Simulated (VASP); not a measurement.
# Structure of CdO

Monteponite (CdO) in the cubic space group Fm3̄m, a = 4.714 Å. This is the relaxed structure, by AM05 in VASP.

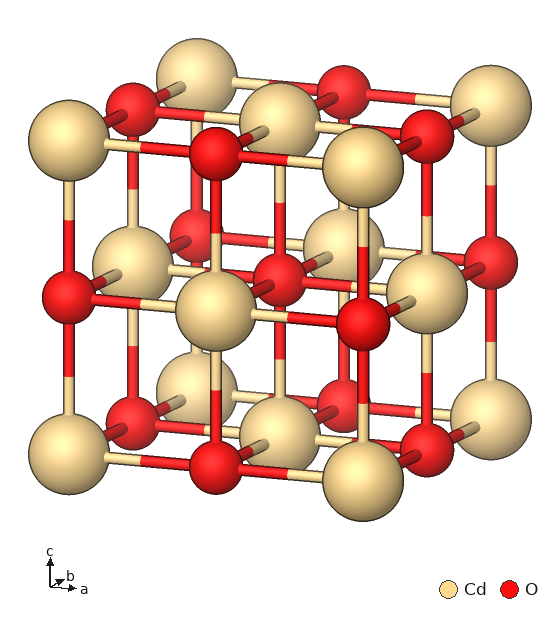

An atom on a face belongs half to this cell, one on an edge a quarter and one at a corner an eighth, since the neighbouring cells share it. That gives:

```
element        place  drawn  share of each  atoms
     Cd  at a corner      8            1/8      1
     Cd    on a face      6            1/2      3
      O   on an edge     12            1/4      3
      O       inside      1              1      1
```

So the cell holds 4 Cd and 4 O, which is four formula units of CdO.

Its volume is 104.74 Å³ and the atoms in it weigh 513.65 u, so the density is 513.65 × 1.6605 / 104.74 = 8.14 g/cm³.

Cost of the run (VASP, cell relaxation, AM05, CdO, 2 atoms, k-mesh 12×12×12, cutoff 520 eV): 20 s of wall time on 4 MPI ranks of Intel Xeon 6975P-C (Granite Rapids), shared host.
